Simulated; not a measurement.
# Relaxation around an F interstitial in La₂O₃

An F interstitial in La₂O₃, a crystal with space group P3̄m1: charge state −1, in a supercell of 91 atoms. The atoms were relaxed with PBEsol.

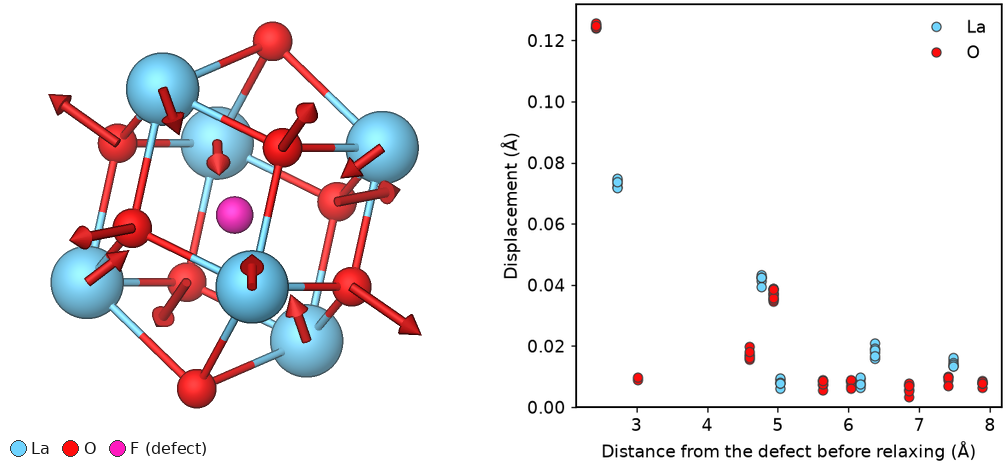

Left: the surroundings of the defect before relaxing, with arrows 12 times as long as the displacements. Right: how far each other atom moves.

The nearest neighbours of the F atom are six O. Their distance from it grows from 2.42 to 2.55 Å on average. Six La from farther out come as near as that, 2.66 Å away. The largest displacement of another atom is 0.13 Å; beyond 5.9 Å, half the shortest distance between a defect and its periodic image, no atom moves by more than 0.03 Å.

Measured cost: 5.5 min on 4 threads of Arm Neoverse V1, shared host (relaxation of atoms, PBEsol, La36O54F, 91 atoms, charge -1, k-mesh 1×1×1, cutoff 420 eV).
